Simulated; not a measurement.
# How NMR lines of LiCrP₂O₇ move with temperature

LiCrP₂O₇ (space group Cc, No. 9). Each Cr ion has spin 3/2; the little of its spin density that sits at the other nuclei shifts their NMR lines. That density was computed with r²SCAN, relaxed atoms and all moments parallel, and scaled down to the polarisation that a field gives above the ordering temperature, as S(S + 1)/(T − θ), with θ set to zero, which leaves the size of the shifts rough.

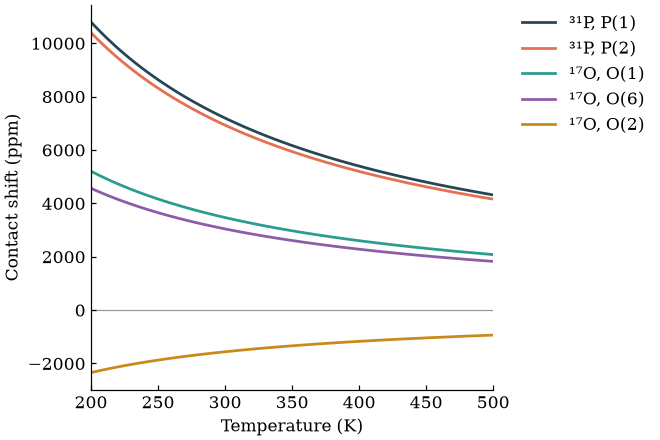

P(1) and P(2) shift about equally far; that of P(1) goes from 9810 ppm at 220 K to 4500 ppm at 480 K. Nearest Cr atoms: two at 3.21 Å from P(1); two at 3.20 Å from P(2). That doubling the temperature halves each shift follows from θ = 0 (Curie's law). Li is not drawn. Where the shift is negative, as on O(2), the spin density at the nucleus points against the moments. Ordinary chemical shifts hardly change with temperature, so such a plot tells the two apart. Orbital shifts and those from an anisotropic g aren't included. The run says nothing on whether this crystal structure is the stable one.

Run time: 95 s on 4 threads of Arm Neoverse V2, shared host (SCF and fields at the nuclei, r2SCAN, spin-polarised, LiCrP2O7, 22 atoms, k-mesh 5×5×3, cutoff 500 eV).
